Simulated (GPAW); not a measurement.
# Bands by layer and vacuum level of monolayer Nb2CS2, part 5 of 5

How far below the vacuum do the levels of monolayer Nb2CS2 lie, and where along the normal do they sit?

GPAW 26.7.0; DFT, LDA, PAW datasets of GPAW, plane waves, scalar-relativistic.

So far, work function, upper face (eV): step 3 (relaxing the atoms) 6.13; step 4 (bands by layer) 5.83; step 5 (core holes) 5.83.

**6. Before relaxation**

System of this step: Nb2CS2. The cell holds 5 atoms: 2 S, 2 Nb and 1 C. Its edges and angles: a = 3.274 Å, b = 3.274 Å, c = 20.263 Å, α = 90.0°, β = 90.0°, γ = 120.0°. It derives from Nb2CS2. How the cell was made: sheets cut from a layered crystal; 1 sheet. Regions: L1, 1 atom (1 S); L2, 1 atom (1 Nb); L3, 1 atom (1 C); in, 1 atom (1 Nb); rest, 1 atom (1 S). Vacuum lies along c.

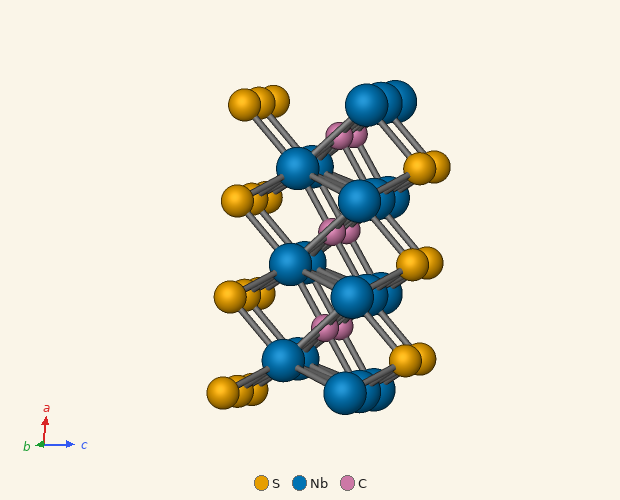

The cell of this step (sulfur orange, niobium blue, carbon pink). Bonds to atoms that aren't drawn are left out. 3×2×1 cells are drawn. Some periodic images of atoms are drawn too.

The unrelaxed cell shows how much of the result comes from relaxation.

Input file run.py:

```python
import json
import numpy as np
from ase import Atoms
from ase.parallel import paropen
from gpaw import GPAW, PW, FermiDirac, Mixer, MixerDif, setup_paths

atoms = Atoms(['S', 'Nb', 'C', 'Nb', 'S'],
              cell=[[3.274, 0.0, 0.0], [-1.637, 2.835367, 0.0], [0.0, 0.0, 20.262767]],
              scaled_positions=[[0.333333, 0.666667, 0.629863], [0.0, 0.0, 0.551107], [0.666667, 0.333333, 0.5], [0.333333, 0.666667, 0.448893], [0.0, 0.0, 0.370137]],
              pbc=(True, True, True))
params = dict(mode=PW(500),
              xc='LDA',
              kpts={'size': (12, 12, 1), 'gamma': True},
              occupations=FermiDirac(0.02),
              nbands=-8,
              maxiter=200,
              txt='gs.txt',
              mixer=Mixer(0.05, 8, 80))
atoms.calc = calc = GPAW(**params)
atoms.get_potential_energy()
ef = calc.get_fermi_level()
nk, ns = len(calc.get_ibz_k_points()), calc.get_number_of_spins()
out = dict(free=atoms.get_potential_energy(force_consistent=True), ef=ef, nel=calc.get_number_of_electrons(), cell=atoms.cell[:], frac=atoms.get_scaled_positions(wrap=False),
           eig=[[calc.get_eigenvalues(k, s) for k in range(nk)] for s in range(ns)], forces=atoms.get_forces(apply_constraint=False))
out['v'] = calc.get_electrostatic_potential().mean(axis=(0, 1))
out['site_potential'] = calc.get_atomic_electrostatic_potentials()
dos = calc.dos(shift_fermi_level=False)
e = ef + np.arange(-30, 12, 0.05)
out['e'], out['dos'] = e - ef, dos.raw_dos(e, width=0.12)
kpts = [[0.333333, 0.333333, 0.0], [0.316667, 0.316667, 0.0], [0.3, 0.3, 0.0], [0.283333, 0.283333, 0.0], ..., [0.35, 0.3, 0.0]]  # list cut here
bands = calc.fixed_density(kpts=kpts, symmetry='off', txt='bands.txt', convergence={'bands': -2})
out['band_e'] = [[bands.get_eigenvalues(k, s) for k in range(len(kpts))] for s in range(ns)]
bands.write('bands.gpw', mode='all')
with paropen('out.json', 'w') as f:
    json.dump(out, f, default=lambda a: a.tolist())
```

The run is started by

```console
> OMP_NUM_THREADS=1 mpirun -n 4 gpaw python run.py > run.log
```

Numbers of over 12 decimals in the logs are rounded to 6 here.

Log:

```text
__  _  _
 | _ |_)|_||  |
 |__||  | ||/\| - 26.7.0

units:  Angstrom and eV
cores:  4
OpenMP: True

Versions:

Paths:

Git-hashes:

OMP_NUM_THREADS: 1

Environment variables:
  GPAW_CPUPY:          False
  GPAW_DEBUG:          False
  GPAW_MPI_BACKEND:    cgpaw
  GPAW_MPI_OPTIONS:    None
  GPAW_NO_C_EXTENSION: False
  GPAW_NO_GPU_MPI:     False
  GPAW_TRACE:          False
  GPAW_USE_GPUS:       False

Input parameters:
  mode=PW(ecut=500.0),
  kpts=MonkhorstPack(size=(12, 12, 1), gamma=True),
  maxiter=200,
  mixer=Pulay(name='pulay', nmaxold=8, beta=0.05, weight=80, sigma=0.015, g_ss=None),
  nbands=-8,
  occupations=Occupations(name='fermi-dirac', width=0.02, fixmagmom=False),
  xc=XC(name='LDA')

Diagonalizing LCAO Hamiltonian
Converting LCAO to pw mode

         S

       Nb
         Nb C

       S

Atoms  # Å, Bohr magnetons
|   | symbol |         x |        y |         z |    initial magnetic moments |
|---|--------|-----------|----------|-----------|-----------------------------|
| 0 |      S | -0.000002 | 1.890246 | 12.762767 | ( 0.0000,  0.0000,  0.0000) |
| 1 |     Nb |  0.000000 | 0.000000 | 11.166953 | ( 0.0000,  0.0000,  0.0000) |
| 2 |      C |  1.637002 | 0.945121 | 10.131384 | ( 0.0000,  0.0000,  0.0000) |
| 3 |     Nb | -0.000002 | 1.890246 |  9.095814 | ( 0.0000,  0.0000,  0.0000) |
| 4 |      S |  0.000000 | 0.000000 |  7.500000 | ( 0.0000,  0.0000,  0.0000) |

Unit cell  # Å
| periodic |         x |        y |         z |   lengths |     angles |
|----------|-----------|----------|-----------|-----------|------------|
|      yes |  3.274000 | 0.000000 |  0.000000 |  3.274000 |  90.000000 |
|      yes | -1.637000 | 2.835367 |  0.000000 |  3.274000 |  90.000000 |
|      yes |  0.000000 | 0.000000 | 20.262767 | 20.262767 | 120.000002 |

Number of symmetries: 1
Symmetry operations  # r_c * U_cc + t_c -> r_c
|   | kind |            matrix            |
|---|------|------------------------------|
| 0 |  E   |  1, 0, 0,  0, 1, 0,  0, 0, 1 |

BZ-sampling:
  Number of BZ points: 144
  Number of IBZ points: 74

  Monkhorst-Pack size: [12, 12, 1]
  Monkhorst-Pack shift: [0.041667, 0.041667, 0.0]

K-points  # in reciprocal-cell coordinates
|     |                                coordinates |     weight |
|-----|--------------------------------------------|------------|
|   0 | ( -0.00000000,  -0.00000000,   0.00000000) | 0.00694444 |
|   1 | ( -0.00000000,   0.08333333,   0.00000000) | 0.01388889 |
|   2 | ( -0.00000000,   0.16666667,   0.00000000) | 0.01388889 |
|   3 | ( -0.00000000,   0.25000000,   0.00000000) | 0.01388889 |
|   4 | ( -0.00000000,   0.33333333,   0.00000000) | 0.01388889 |
|   5 | ( -0.00000000,   0.41666667,   0.00000000) | 0.01388889 |
|   6 | ( -0.00000000,   0.50000000,   0.00000000) | 0.00694444 |
|   7 | (  0.08333333,  -0.41666667,   0.00000000) | 0.01388889 |
|   8 | (  0.08333333,  -0.33333333,   0.00000000) | 0.01388889 |
|   9 | (  0.08333333,  -0.25000000,   0.00000000) | 0.01388889 |
| ... |                                            |            |
|  73 | (  0.50000000,   0.50000000,   0.00000000) | 0.00694444 |

Plane wave coefficients: 4842
Cutoff: 500.0 eV

Spin-components: 1 (collinear spins)
Bands:           29
Projectors:      27
Spin-degeneracy: 2
Datatype:        complex128

  Storage: CPU
  Wave functions: 161_756_896 bytes (40_439_224 per core)
  Projectors: 167_334_720 bytes (41_833_680 per core)

Parallelization:
  kpt:    4
  domain: 1
  band:   1

Density:
  Valence electrons: 42.0
  Components: 1
  Grid points: [ 18  18 105]
  Charge: 0.0  # |e|

Potential:
  Grid points: [ 18  18 105]

species:
  S:
    name:    Sulfur
    Z:       16.0
    valence: 6
    core:    10
    charge:  0.0  # [|e|]
    file:    S.LDA.gz
    compensation charges:
      type: gauss
      rc: 0.24  # [Å]
      lmax: 2
    cutoffs:
      filter: 1.77  # [Å]
      core: 1.66  # [Å]
    projectors
    | kind |    occ | energy [eV] | rcut [Å] |
    |------|--------|-------------|----------|
    |   3s |  2.000 |     -17.278 |    0.974 |
    |   3p |  4.000 |      -7.106 |    0.979 |
    |    s |        |       9.933 |    0.974 |
    |    p |        |      20.105 |    0.979 |
    |    d |        |       0.000 |    0.900 |

    Using partial waves for S as LCAO basis

  Nb:
    name:    Niobium
    Z:       41.0
    valence: 13
    core:    28
    charge:  0.0  # [|e|]
    file:    Nb.LDA.gz
    compensation charges:
      type: gauss
      rc: 0.40  # [Å]
      lmax: 2
    cutoffs:
      filter: 2.35  # [Å]
      core: 1.51  # [Å]
    projectors
    | kind |    occ | energy [eV] | rcut [Å] |
    |------|--------|-------------|----------|
    |   4s |  2.000 |     -58.430 |    1.323 |
    |   5s |  1.000 |      -4.193 |    1.323 |
    |   4p |  6.000 |     -34.616 |    1.323 |
    |   5p |  0.000 |      -1.221 |    1.323 |
    |   4d |  4.000 |      -3.208 |    1.244 |
    |    d |        |      24.003 |    1.244 |

    Using partial waves for Nb as LCAO basis

  C:
    name:    Carbon
    Z:       6.0
    valence: 4
    core:    2
    charge:  0.0  # [|e|]
    file:    C.LDA.gz
    compensation charges:
      type: gauss
      rc: 0.20  # [Å]
      lmax: 2
    cutoffs:
      filter: 1.14  # [Å]
      core: 1.14  # [Å]
    projectors
    | kind |    occ | energy [eV] | rcut [Å] |
    |------|--------|-------------|----------|
    |   2s |  2.000 |     -13.639 |    0.635 |
    |   2p |  2.000 |      -5.414 |    0.635 |
    |    s |        |      13.573 |    0.635 |
    |    p |        |      21.797 |    0.635 |
    |    d |        |       0.000 |    0.635 |

    Using partial waves for C as LCAO basis

Reference energy: -230259.030542  # eV

eigensolver:
  PPCG
  Converge bands: occupied
  niter=2

density mixing:
  Pulay-Mixer
  Linear mixing parameters: 0.05
  Old densities: 8
  Fourier metric: weight=80, sigma=0.015

occupation numbers:
  Fermi-Dirac:
    width: 0.0200  # eV

poisson solver:
  ecut: 4000.0  # eV

xc functional:
  name: None

Initialization done in: 2.038 s

convergence criteria:
- Maximum [total energy] change in last 3 cyles: 0.0005 eV / valence electron
- Maximum integral of absolute [dens]ity change: 0.0001 electrons / valence electron
- Maximum integral of absolute [eigenst]ate change: 4e-08 eV^2 / valence electron
maximum number of iterations: 200

SCF iterations
|iter     |     time |      energy | eigst |  dens |
|---------|----------|-------------|-------|-------|
|iter:   1|       0s |  -52.413348 | +0.27 |       |
|iter:   2|       4s |  -50.818676 | -1.24 | -0.88 |
|iter:   3|       8s |  -46.969275 | -0.23 | -0.95 |
|iter:   4|      13s |  -46.945799 | -1.91 | -1.42 |
|iter:   5|      17s |  -46.863689 | -2.43 | -1.45 |
|iter:   6|      21s |  -46.807349 | -2.20 | -1.57 |
|iter:   7|      25s |  -46.800549 | -3.12 | -1.89 |
|iter:   8|      30s |  -46.795911c| -3.01 | -1.98 |
|iter:   9|      34s |  -46.794499c| -4.40 | -2.53 |
|iter:  10|      38s |  -46.792714c| -3.68 | -2.64 |
|iter:  11|      42s |  -46.792412c| -4.36 | -2.96 |
|iter:  12|      47s |  -46.792404c| -5.63 | -3.48 |
|iter:  13|      51s |  -46.792406c| -6.04 | -3.56 |
|iter:  14|      55s |  -46.792405c| -6.58 | -3.93 |
|iter:  15|      57s |  -46.792404c| -7.45c| -4.15c|

Converged in 15 steps
SCF loop duration: 61.211 s (4.081 s/step)
Energy contributions relative to reference atoms: (reference = -230259.030542)

Energy contributions:
  Kinetic:          41.698467
  Coulomb:         -49.047845
  Zero:             -0.258469
  External:          0.000000
  Xc:              -39.183471
  Entropy:          -0.002173
  Spinorbit:         0.000000
  ----------------------------
  Free energy:     -46.793491
  Extrapolated:    -46.792404

dipole moment: (-15.507440, -17.020690, 0.000013)  # |e|*Ang

Fermi level: -0.034
Eigenvalues  # (at kpt = [-0.000, -0.000, 0.000])
| band index |      eig [eV] | occ [0-2] |
|------------|---------------|-----------|
|          0 |       -55.109 |     2.000 |
|        ... |               |           |
|         12 |        -5.388 |     2.000 |
|         13 |        -5.388 |     2.000 |
|         14 |        -3.009 |     2.000 |
|         15 |        -1.876 |     2.000 |
|         16 |        -1.876 |     2.000 |
|         17 |        -1.593 |     2.000 |
|         18 |        -1.246 |     2.000 |
|         19 |        -1.246 |     2.000 |
|         20 |         0.176 |     0.000 |
|         21 |         0.176 |     0.000 |
|         22 |         0.736 |     0.000 |
|         23 |         2.268 |     0.000 |
|         24 |         2.268 |     0.000 |
|         25 |         2.402 |     0.000 |
|         26 |         3.412 |     0.000 |
|         27 |         3.412 |     0.000 |
|         28 |         5.176 |     0.000 |

No gap
No difference between direct/indirect transitions

Forces  # eV/Ang
|        x |        y |        z |
|----------|----------|----------|
|  0.00001 | -0.00001 |  0.51911 |  # S    0
|  0.00002 | -0.00001 |  3.01255 |  # Nb   1
| -0.00005 |  0.00003 |  0.00000 |  # C    2
|  0.00002 | -0.00002 | -3.01255 |  # Nb   3
| -0.00000 |  0.00000 | -0.51911 |  # S    4

Force computation time: 0.352  # s

timing:  # [seconds]
  Total:  111.704  # ━━━━━━━━━━━━━━━━━━━━━━━━━━━━━━━━━━━━━━━━━━━━━━━━━━━━━━━━
  Init:     1.718  # ━
  SCF:     61.211  # ━━━━━━━━━━━━━━━━━━━━━━━━━━━━━━╸
  Forces:   0.352  #

Max RSS: 355.113  # MiB
```

Elapsed: 1.9 min, on 4 MPI ranks of Arm Neoverse V2, shared host; 7.5 min of CPU time.

This step gave:

```yaml
free_energy: -46.79 eV
fermi_energy: -0.03359 eV
work_function_upper_face: 6.167 eV
work_function_lower_face: 6.167 eV
dos_at_the_fermi_level: 1.467 states/eV/cell
```

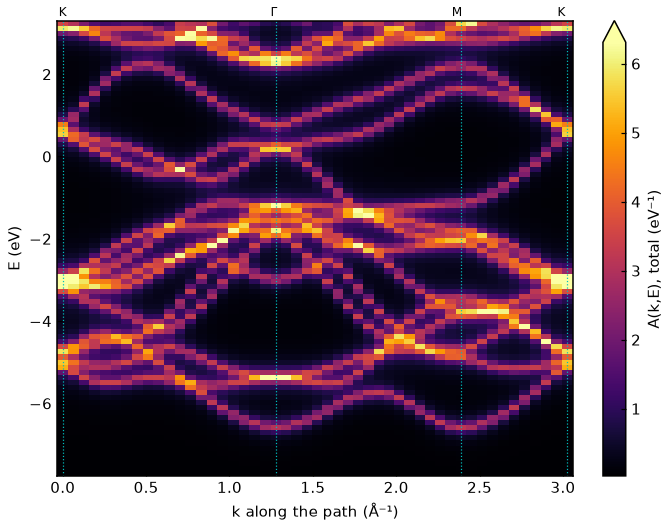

A(k,E), total over k along the path and E. Zero: Fermi level.

Peaks of A(k,E) at the labelled points: for each region the eleven nearest the zero at most, each over 6 % of that point's highest, and the highest may be left out; weight and spread sum the levels within three half widths or 0.3 eV, so near peaks share levels. Peaks of the spectral function, the first 40 of 74 rows:

```tsv
point	weight on	E (eV)	A (1/eV)	weight near the peak	rms spread of levels (eV)
K	total	-5.06	6.996	3	0.129
K	total	-4.76	5.812	4	0.165
K	total	-3.12	11.03	5	0.092
K	total	-2.96	8.671	5	0.092
K	total	0.6	7.008	3	0.092
K	total	3.14	6.413	2	0
K	top	-5.06	1.344	0.789	0.136
K	top	-4.74	2.367	0.868	0.048
K	top	-3.12	3.724	1.817	0.093
K	top	-2.96	3.425	1.817	0.093
K	top	0.6	1.668	0.758	0.096
K	top	0.76	1.275	0.758	0.096
K	top	3.14	1.759	0.546	0
K	middle	-5.06	4.309	1.421	0.068
K	middle	-3.12	3.581	1.366	0.079
K	middle	0.58	3.684	1.484	0.087
K	middle	3.14	2.896	0.908	0
Γ	total	-6.56	3.212	1	0
Γ	total	-5.36	6.393	2	0
Γ	total	-2.98	3.287	1	0
Γ	total	-1.84	6.938	3	0.133
Γ	total	-1.56	4.436	3	0.133
Γ	total	-1.22	6.811	2	0
Γ	total	0.22	6.489	2	0
Γ	total	0.76	3.434	1	0
Γ	total	2.32	7.598	3	0.063
Γ	top	-6.56	0.731	0.228	0
Γ	top	-5.36	0.771	0.239	0
Γ	top	-2.98	1.442	0.443	0
Γ	top	-1.84	2.61	1.164	0.135
Γ	top	-1.56	1.711	1.164	0.135
Γ	top	-1.22	1.771	0.5	0
Γ	top	0.22	2.784	0.867	0
Γ	top	0.76	0.952	0.266	0
Γ	top	2.3	2.35	0.87	0.058
Γ	middle	-6.56	1.75	0.543	0
Γ	middle	-5.36	4.85	1.522	0
Γ	middle	-2.98	0.403	0.115	0
Γ	middle	-1.84	1.717	0.672	0.126
Γ	middle	-1.56	1.013	0.672	0.126
```

The planar mean, electrostatic potential oscillates, so the rows of the table below give means over windows of 1.54 Å about each position, cut where the curve ends. Its maxima inside the range that stand out by 2 % of the span (Å: eV): 8.2: -5.05, 9.7: -11.5, 10.5: -11.5, 12.1: -5.05. Its minima: 7.5: -17.1, 9.1: -21.1, 10.1: -13.8, 11.2: -21.1, 12.7: -17.1.

From the Fermi level. Table of planar mean, electrostatic potential by z; means over each step:

```tsv
z (Å)	planar mean, electrostatic potential (eV)
0.77	6.17
2.31	6.17
3.85	6.17
5.39	6.02
6.93	-4.16
8.47	-12.0
10.01	-13.6
11.55	-13.1
13.09	-6.64
14.63	5.85
16.17	6.16
17.71	6.17
19.25	6.17
```

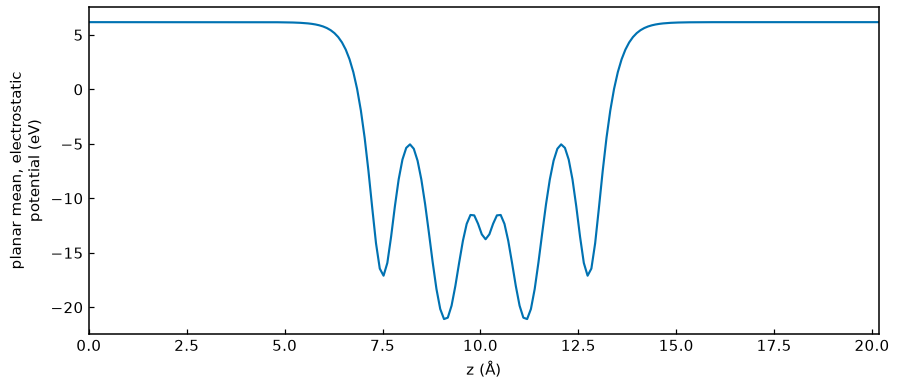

Planar mean, electrostatic potential against z.

The DOS has structure finer than the step of the table below, so its rows give means over 1 eV, whole bins alone (the curve runs from -14.9 to 3.1 eV). Peaks (eV: height): -12.2: 4.56, -10.9: 5.55, -5.5: 3.91, -4.8: 4.55, -4.4: 5.45, -2.2: 5.47, 2.8: 8.87.

The DOS by E, zero at the Fermi level; means over each step:

```tsv
E (eV)	DOS (states/eV/cell)
-14	0.0789
-13	1.26
-12	2.66
-11	1.97
-10	0.0297
-9	0
-8	0
-7	0.0850
-6	1.80
-5	3.49
-4	4.02
-3	3.34
-2	4.52
-1	2.10
0	1.51
1	1.55
2	1.89
```

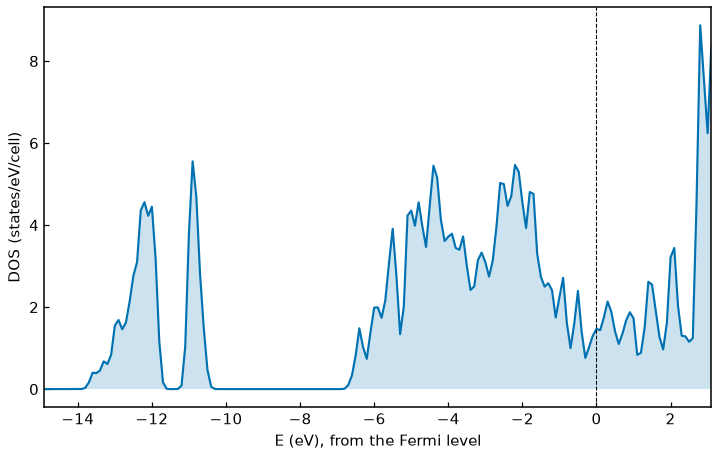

DOS, plotted against E.

Side by side:

```tsv
quantity	this run	base run	difference
work function, upper face (eV)	6.1672	5.8343	0.333
work function, lower face (eV)	6.1672	5.8343	0.333
DOS at the Fermi level (states/eV/cell)	1.467	2.492	-1.02
```

The two runs differ clearly in the work function, upper face: 6.17 eV against 5.83 eV.

**7. Results**

| Item | Value |
| --- | --- |
| work function | 5.83 eV |

What this shows: The Fermi level of monolayer Nb2CS2 lies 5.83 eV below the vacuum. With the starting positions, the work function moves from 5.83 to 6.17 eV. The run has no spin polarisation and ends without a clear gap; magnetic or distorted states weren't searched for. The k-mesh is coarse for a metal, so the DOS at the Fermi level and fine peaks carry mesh artefacts. The in-plane lattice is the parent's, not this functional's own. Small or evenly spaced maxima in the DOS and spectra can be ripples of the k-mesh.

[Logs are printed without paths, hosts, clocks, repeated set-up lines and the standing remarks that a program may print on its own settings, such as how far it seeks lower states.]

[Hosts, paths, dates, database ids (printed as entryN), source tags and the programs' standing remarks are cut or masked in the printed files.]

[Maps of the electrostatic potential energy from the unnamed code leave out the sawtooth potential of an applied field or a dipole correction, so their vacuum need not be flat; work functions include it.]
